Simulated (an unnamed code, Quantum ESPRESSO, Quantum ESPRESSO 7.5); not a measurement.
**Pt(110), 7 layers: vacuum level and surface dipole**

Aim: the work function of each face of Pt(110), 7 layers, and how it moves with functional, pseudopotentials and boundary condition.

Method: plane-wave DFT, PBE, GBRV ultrasoft pseudopotentials (cross-check by the unnamed code with PAW datasets), in Quantum ESPRESSO 7.5.

**Measured values to reproduce.**

“Anisotropic work function of elemental crystals” (2019, arxiv:1902.07811) quotes from earlier work for Pt (clean (110) face, which reconstructs): work function (clean (110) face, which reconstructs) 5.53 eV.

## 1. Set-up

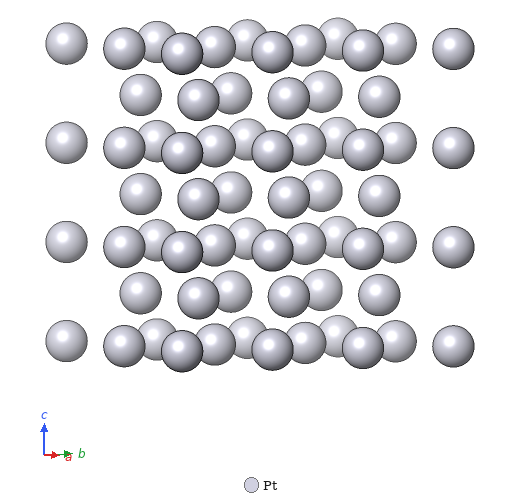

The cell as given, from the side, with the c axis up (platinum light grey). 2×3×1 cells are drawn. Some periodic images of atoms are drawn too.

The cell holds 7 atoms: 7 Pt. Cell: a = 3.920 Å, b = 2.772 Å, c = 24.316 Å, α = 90.0°, β = 90.0°, γ = 90.0°. It derives from Pt. Vacuum lies along c.

As a file:

```cif
data_structure
_symmetry_space_group_name_H-M 'P 1'
_symmetry_Int_Tables_number 1
_cell_length_a 3.9200
_cell_length_b 2.7719
_cell_length_c 24.3156
_cell_angle_alpha 90.000
_cell_angle_beta 90.000
_cell_angle_gamma 90.000
_cell_volume 264.21
loop_
_atom_site_label
_atom_site_type_symbol
_atom_site_fract_x
_atom_site_fract_y
_atom_site_fract_z
_atom_site_occupancy
Pt1 Pt 0.00000 0.00000 0.32901 1
Pt2 Pt 0.50000 0.50000 0.38600 1
Pt3 Pt 0.00000 0.00000 0.44300 1
Pt4 Pt 0.50000 0.50000 0.50000 1
Pt5 Pt 0.00000 0.00000 0.55700 1
Pt6 Pt 0.50000 0.50000 0.61400 1
Pt7 Pt 0.00000 0.00000 0.67099 1
```

## 2. Relaxing the ions

The free layers are relaxed; atoms flagged 0 0 0 stay at their bulk places.

The input, relax.in:

```
&control
  prefix = 'relax'
  outdir = './out'
  pseudo_dir = './pseudo'
  nstep = 40
  forc_conv_thr = 0.001
  calculation = 'relax'
/
&system
  ibrav = 0
  nat = 7
  ntyp = 1
  ecutwfc = 40
  ecutrho = 200
  occupations = 'smearing'
  smearing = 'mv'
  degauss = 0.02
/
&electrons
  conv_thr = 1e-07
  mixing_beta = 0.4
  electron_maxstep = 120
  mixing_mode = 'local-TF'
/
&ions
/
ATOMIC_SPECIES
  Pt  195.0840  pt_pbe_v1.4.uspp.F.UPF
CELL_PARAMETERS angstrom
  3.92000000000000 0.00000000000000 0.00000000000000
  0.00000000000000 2.77185858225127 0.00000000000000
  0.00000000000000 0.00000000000000 24.31557574675380
ATOMIC_POSITIONS crystal
  Pt  0.000000000000 0.000000000000 0.329007220858
  Pt  0.500000000000 0.500000000000 0.386004813905
  Pt  0.000000000000 0.000000000000 0.443002406953 0 0 0
  Pt  0.500000000000 0.500000000000 0.500000000000 0 0 0
  Pt  0.000000000000 0.000000000000 0.556997593047 0 0 0
  Pt  0.500000000000 0.500000000000 0.613995186095
  Pt  0.000000000000 0.000000000000 0.670992779142
K_POINTS automatic
  8 10 1 0 0 0
```

Started as:

```sh
OMP_NUM_THREADS=1 mpirun -n 8 pw.x -nk 4 -in relax.in > relax.out
```

What it wrote:

```text
Program PWSCF v.7.5 starts
[citation notice left out]

     Parallel version (MPI & OpenMP), running on       8 processor cores
     Number of MPI processes:                 8
     Threads/MPI process:                     1

     MPI processes distributed on     1 nodes
[...]
Current dimensions of program PWSCF are:
     Max number of different atomic species (ntypx) = 10
     Max number of k-points (npk) =  40000
     Max angular momentum in pseudopotentials (lmaxx) =  4
     Message from routine setup:
     using ibrav=0 with symmetry is DISCOURAGED, use correct ibrav instead

     K-points division:     npool     =       4
     R & G space division:  proc/nbgrp/npool/nimage =       2
     Subspace diagonalization in iterative solution of the eigenvalue problem:
     a serial algorithm will be used

     Parallelization info
     --------------------
     sticks:   dense  smooth     PW     G-vecs:    dense   smooth      PW
     Min         307     246     77                42597    30460    5291
     Max         308     247     78                42616    30477    5298
     Sum         615     493    155                85213    60937   10589

     Using Slab Decomposition

     bravais-lattice index     =            0
     lattice parameter (alat)  =       7.4077  a.u.
     unit-cell volume          =    1782.9464 (a.u.)^3
     number of atoms/cell      =            7
     number of atomic types    =            1
     number of electrons       =       112.00
     number of Kohn-Sham states=           67
     kinetic-energy cutoff     =      40.0000  Ry
     charge density cutoff     =     200.0000  Ry
     scf convergence threshold =      1.0E-07
     mixing beta               =       0.4000
     number of iterations used =            8  local-TF  mixing
     energy convergence thresh.=      1.0E-04
     force convergence thresh. =      1.0E-03
     Exchange-correlation=  SLA  PW   PBX  PBC
                           (   1   4   3   4   0   0   0)
     nstep                     =           40

     celldm(1)=   7.407726  celldm(2)=   0.000000  celldm(3)=   0.000000
     celldm(4)=   0.000000  celldm(5)=   0.000000  celldm(6)=   0.000000

     crystal axes: (cart. coord. in units of alat)
               a(1) = (   1.000000   0.000000   0.000000 )
               a(2) = (   0.000000   0.707107   0.000000 )
               a(3) = (   0.000000   0.000000   6.202953 )

     reciprocal axes: (cart. coord. in units 2 pi/alat)
               b(1) = (  1.000000  0.000000  0.000000 )
               b(2) = (  0.000000  1.414214  0.000000 )
               b(3) = (  0.000000  0.000000  0.161214 )

     PseudoPot. # 1 for Pt read from file:
     ./pseudo/pt_pbe_v1.4.uspp.F.UPF
     Pseudo is Ultrasoft + core correction, Zval = 16.0
     Generated by new atomic code, or converted to UPF format
     Using radial grid of  985 points,  6 beta functions with:
                l(1) =   0
                l(2) =   0
                l(3) =   1
                l(4) =   1
                l(5) =   2
                l(6) =   2
     Q(r) pseudized with  8 coefficients,  rinner =    1.300   1.300   1.300
                                                       1.300   1.300

     atomic species   valence    mass     pseudopotential
     Pt               16.00   195.08400     Pt( 1.00)

      8 Sym. Ops., with inversion, found

   Cartesian axes

     site n.     atom                  positions (alat units)
         1        Pt     tau(   1) = (   0.0000000   0.0000000   2.0408163  )
         2        Pt     tau(   2) = (   0.5000000   0.3535534   2.3943697  )
         3        Pt     tau(   3) = (   0.0000000   0.0000000   2.7479231  )
         4        Pt     tau(   4) = (   0.5000000   0.3535534   3.1014765  )
         5        Pt     tau(   5) = (   0.0000000   0.0000000   3.4550299  )
         6        Pt     tau(   6) = (   0.5000000   0.3535534   3.8085833  )
         7        Pt     tau(   7) = (   0.0000000   0.0000000   4.1621367  )

     number of k points=    30  Marzari-Vanderbilt smearing, width (Ry)=  0.0200
                       cart. coord. in units 2pi/alat
        k(    1) = (   0.0000000   0.0000000   0.0000000), wk =   0.0250000
        k(    2) = (   0.0000000   0.1414214   0.0000000), wk =   0.0500000
        k(    3) = (   0.0000000   0.2828427   0.0000000), wk =   0.0500000
        k(    4) = (   0.0000000   0.4242641   0.0000000), wk =   0.0500000
        k(    5) = (   0.0000000   0.5656854   0.0000000), wk =   0.0500000
        k(    6) = (   0.0000000  -0.7071068   0.0000000), wk =   0.0250000
        k(    7) = (   0.1250000   0.0000000   0.0000000), wk =   0.0500000
        k(    8) = (   0.1250000   0.1414214   0.0000000), wk =   0.1000000
        k(    9) = (   0.1250000   0.2828427   0.0000000), wk =   0.1000000
        k(   10) = (   0.1250000   0.4242641   0.0000000), wk =   0.1000000
[...]
k(   30) = (  -0.5000000  -0.7071068   0.0000000), wk =   0.0250000

     Dense  grid:    85213 G-vectors     FFT dimensions: (  36,  24, 216)

     Smooth grid:    60937 G-vectors     FFT dimensions: (  30,  24, 192)

     Estimated max dynamical RAM per process >     101.21 MB

     Estimated total dynamical RAM >     747.24 MB

     Initial potential from superposition of free atoms

     starting charge     108.4999, renormalised to     112.0000

     negative rho (up, down):  1.339E+00 0.000E+00
     Starting wfcs are   84 randomized atomic wfcs

     total cpu time spent up to now is        1.6 secs

     per-process dynamical memory:    74.9 Mb

     Self-consistent Calculation

     iteration #  1     ecut=    40.00 Ry     beta= 0.40
     Davidson diagonalization with overlap
     ethr =  1.00E-02,  avg # of iterations =  6.9

     negative rho (up, down):  1.267E+00 0.000E+00

     total cpu time spent up to now is        6.0 secs

     total energy              =   -1474.85542318 Ry
     estimated scf accuracy    <      20.01435009 Ry

     iteration #  2     ecut=    40.00 Ry     beta= 0.40
[...]
negative rho (up, down):  1.231E+00 0.000E+00

[...]
total energy              =   -1474.54519246 Ry
     estimated scf accuracy    <       2.60799935 Ry

     iteration #  3     ecut=    40.00 Ry     beta= 0.40
[...]
negative rho (up, down):  1.229E+00 0.000E+00

[...]
total energy              =   -1474.61440389 Ry
     estimated scf accuracy    <       0.31131815 Ry

     iteration #  4     ecut=    40.00 Ry     beta= 0.40
[...]
Pt               0.5000000000        0.5000000000        0.3850180591
Pt               0.0000000000        0.0000000000        0.4430024070    0   0   0
Pt               0.5000000000        0.5000000000        0.5000000000    0   0   0
Pt               0.0000000000        0.0000000000        0.5569975930    0   0   0
Pt               0.5000000000        0.5000000000        0.6149819409
Pt               0.0000000000        0.0000000000        0.6705543370

[...]
NEW-OLD atomic charge density approx. for the potential

     negative rho (up, down):  1.251E+00 0.000E+00

     total cpu time spent up to now is       52.6 secs

     per-process dynamical memory:   114.1 Mb

     Self-consistent Calculation

     iteration #  1     ecut=    40.00 Ry     beta= 0.40
     Davidson diagonalization with overlap
     ethr =  1.00E-06,  avg # of iterations =  7.0

     negative rho (up, down):  1.251E+00 0.000E+00

     total cpu time spent up to now is       60.8 secs

     total energy              =   -1474.66498850 Ry
     estimated scf accuracy    <       0.02142644 Ry

[...]
iteration #  9     ecut=    40.00 Ry     beta= 0.40
[...]
negative rho (up, down):  1.251E+00 0.000E+00

[...]
End of self-consistent calculation

[...]
the Fermi energy is     5.8197 ev

!    total energy              =   -1474.66557688 Ry
     estimated scf accuracy    <       0.00000009 Ry
     smearing contrib. (-TS)   =      -0.00127180 Ry
     internal energy E=F+TS    =   -1474.66430508 Ry

     The total energy is F=E-TS. E is the sum of the following terms:
     one-electron contribution =  -11414.33304370 Ry
     hartree contribution      =    5741.33452492 Ry
     xc contribution           =    -398.13162410 Ry
     ewald contribution        =    4596.46583780 Ry

     convergence has been achieved in   9 iterations

     negative rho (up, down):  1.251E+00 0.000E+00

     Forces acting on atoms (cartesian axes, Ry/au):

     atom    1 type  1   force =     0.00000000    0.00000000    0.01540326
     atom    2 type  1   force =     0.00000000    0.00000000   -0.03630268
     atom    3 type  1   force =     0.00000000    0.00000000   -0.00037913
     atom    4 type  1   force =     0.00000000    0.00000000    0.00000000
     atom    5 type  1   force =     0.00000000    0.00000000    0.00037913
     atom    6 type  1   force =     0.00000000    0.00000000    0.03630268
     atom    7 type  1   force =     0.00000000    0.00000000   -0.01540326

     Total force =     0.055770     Total SCF correction =     0.001248
     Energy error            =      4.4E-03 Ry
     Gradient error          =      3.6E-02 Ry/Bohr

     number of scf cycles    =   2
     number of bfgs steps    =   1

     energy             old  =   -1474.6611638028 Ry
     energy             new  =   -1474.6655768842 Ry

     CASE: energy            _new < energy            _old

     new trust radius        =       0.0498752820 bohr
     new conv_thr            =       0.0000000363 Ry

ATOMIC_POSITIONS (crystal)
Pt               0.0000000000        0.0000000000        0.3299062356
Pt               0.5000000000        0.5000000000        0.3839326288
Pt               0.0000000000        0.0000000000        0.4430024070    0   0   0
Pt               0.5000000000        0.5000000000        0.5000000000    0   0   0
Pt               0.0000000000        0.0000000000        0.5569975930    0   0   0
Pt               0.5000000000        0.5000000000        0.6160673712
Pt               0.0000000000        0.0000000000        0.6700937644

[...]
NEW-OLD atomic charge density approx. for the potential

     negative rho (up, down):  1.248E+00 0.000E+00

     total cpu time spent up to now is       85.0 secs

     per-process dynamical memory:   114.1 Mb

     Self-consistent Calculation

     iteration #  1     ecut=    40.00 Ry     beta= 0.40
     Davidson diagonalization with overlap
     ethr =  1.00E-06,  avg # of iterations =  7.1

     negative rho (up, down):  1.248E+00 0.000E+00

     total cpu time spent up to now is       93.4 secs

     total energy              =   -1474.66843766 Ry
     estimated scf accuracy    <       0.02678235 Ry

[...]
iteration # 10     ecut=    40.00 Ry     beta= 0.40
[...]
negative rho (up, down):  1.248E+00 0.000E+00

[...]
End of self-consistent calculation

[...]
the Fermi energy is     5.8181 ev

!    total energy              =   -1474.66925872 Ry
     estimated scf accuracy    <          9.4E-09 Ry
     smearing contrib. (-TS)   =      -0.00104186 Ry
     internal energy E=F+TS    =   -1474.66821685 Ry

     The total energy is F=E-TS. E is the sum of the following terms:
     one-electron contribution =  -11397.99503009 Ry
     hartree contribution      =    5733.15085577 Ry
     xc contribution           =    -398.13403726 Ry
     ewald contribution        =    4588.30999473 Ry

     convergence has been achieved in  10 iterations

     negative rho (up, down):  1.248E+00 0.000E+00

     Forces acting on atoms (cartesian axes, Ry/au):

     atom    1 type  1   force =     0.00000000    0.00000000    0.01010559
     atom    2 type  1   force =     0.00000000    0.00000000   -0.02677759
     atom    3 type  1   force =     0.00000000    0.00000000   -0.00052560
     atom    4 type  1   force =     0.00000000    0.00000000    0.00000000
     atom    5 type  1   force =     0.00000000    0.00000000    0.00052560
     atom    6 type  1   force =     0.00000000    0.00000000    0.02677759
     atom    7 type  1   force =     0.00000000    0.00000000   -0.01010559

     Total force =     0.040476     Total SCF correction =     0.000273
     Energy error            =      3.7E-03 Ry
     Gradient error          =      2.7E-02 Ry/Bohr

     number of scf cycles    =   3
     number of bfgs steps    =   2

     energy             old  =   -1474.6655768842 Ry
     energy             new  =   -1474.6692587169 Ry

     CASE: energy            _new < energy            _old

     new trust radius        =       0.0748129230 bohr
     new conv_thr            =       0.0000000268 Ry

ATOMIC_POSITIONS (crystal)
Pt               0.0000000000        0.0000000000        0.3305414774
Pt               0.5000000000        0.5000000000        0.3823044833
Pt               0.0000000000        0.0000000000        0.4430024070    0   0   0
Pt               0.5000000000        0.5000000000        0.5000000000    0   0   0
Pt               0.0000000000        0.0000000000        0.5569975930    0   0   0
Pt               0.5000000000        0.5000000000        0.6176955167
Pt               0.0000000000        0.0000000000        0.6694585226

[...]
NEW-OLD atomic charge density approx. for the potential

     negative rho (up, down):  1.235E+00 0.000E+00

     total cpu time spent up to now is      121.0 secs

     per-process dynamical memory:   114.1 Mb

[...]
!    total energy              =   -1474.67382228 Ry
[...]
Total force =     0.006886     Total SCF correction =     0.000181
[...]
number of bfgs steps    =   5
[...]
energy             new  =   -1474.6738222759 Ry
[...]
new trust radius        =       0.0114584576 bohr
[...]
Self-consistent Calculation

     iteration #  1     ecut=    40.00 Ry     beta= 0.40
     Davidson diagonalization with overlap
     ethr =  1.00E-06,  avg # of iterations =  5.0

     negative rho (up, down):  1.244E+00 0.000E+00

     total cpu time spent up to now is      244.1 secs

     total energy              =   -1474.67363760 Ry
     estimated scf accuracy    <       0.00965442 Ry

[...]
iteration #  8     ecut=    40.00 Ry     beta= 0.40
[...]
n
[key lines of the parts left out:]
total energy              =   -1474.67391298 Ry
the Fermi energy is     5.8189 ev
```

Elapsed: 5.9 min, on 8 MPI ranks of Arm Neoverse V2, shared host; peak memory 1.1 GiB.

Step by step:

```
step  energy less that of the first step (eV)  largest force (eV/Å)
   1                                   0.0000                1.1658
   2                                  -0.0600                0.9334
   3                                  -0.1101                0.6885
   4                                  -0.1563                0.3522
   5                                  -0.1713                0.1147
   6                                  -0.1722                0.1191
   7                                  -0.1735                0.1021
   8                                  -0.1749                0.0545
   9                                  -0.1752                0.0138
```

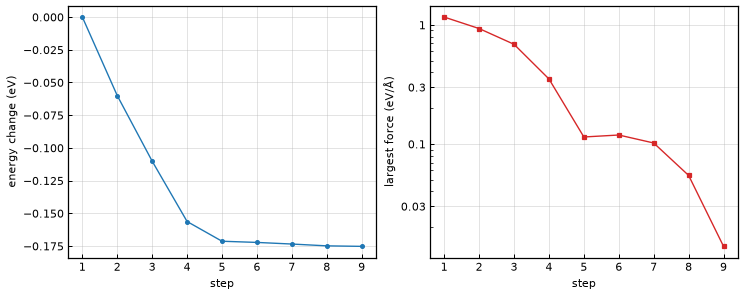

Energy and largest force along the relaxation.

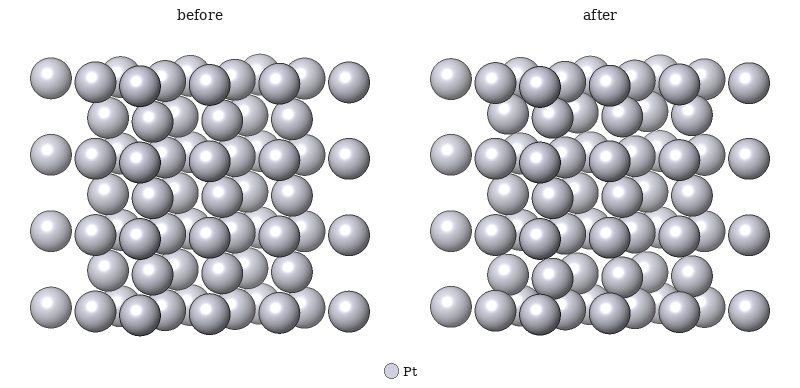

Before and after, at one scale.

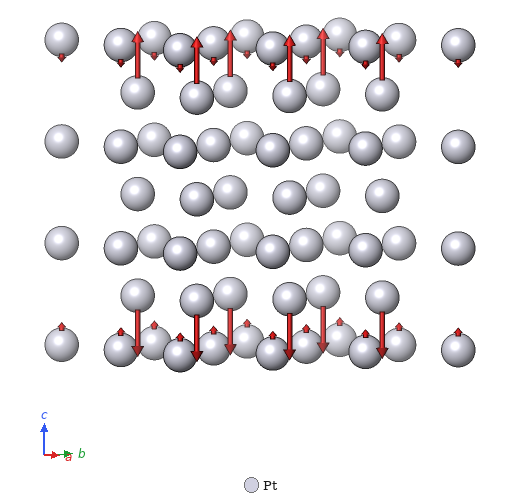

Displacements in the relaxation, exaggerated; the longest in the cell stands for 0.15 Å. 2×3×1 cells are drawn. Some periodic images of atoms are drawn too.

The atoms that moved most (Å):

```
atom     dx     dy      dz  length
 Pt2  0.000  0.000  -0.149   0.149
 Pt6  0.000  0.000   0.149   0.149
 Pt7  0.000  0.000  -0.028   0.028
 Pt1  0.000  0.000   0.028   0.028
```

The relaxation lowers the energy by 25 meV an atom. On the free atoms the largest force ends at 0.014 eV/Å.

Numbers from this step:

```
free energy  : -20063.9625 eV
Fermi energy : 5.805 eV
```

The program's own clock; routines nest. Time by routine:

```
     routine  wall time (s)   calls
       PWSCF          353.3       1
   electrons          346.9       9
     c_bands            289     100
     cegterg          272.1     800
       h_psi            165    2686
        fftw          136.6  302488
    vloc_psi          124.2    2686
    sum_band          38.73     100
      calbec          31.66    3774
  add_vuspsi           20.1    2686
h_psi:calbec          20.08    2686
       s_psi          20.03    2686
     mix_rho          13.92     100
     cdiaghg          10.68    2614
```

(Part 1 of 6 ends here.)

[Logs are printed without paths, hosts, clocks, repeated set-up lines and the standing remarks that a program may print on its own settings, such as how far it seeks lower states.]

[Hosts, paths, dates, database ids (printed as entryN), source tags and the programs' standing remarks are cut or masked in the printed files.]

[Maps of the electrostatic potential energy from the unnamed code leave out the sawtooth potential of an applied field or a dipole correction, so their vacuum need not be flat; planar profiles and work functions include it.]
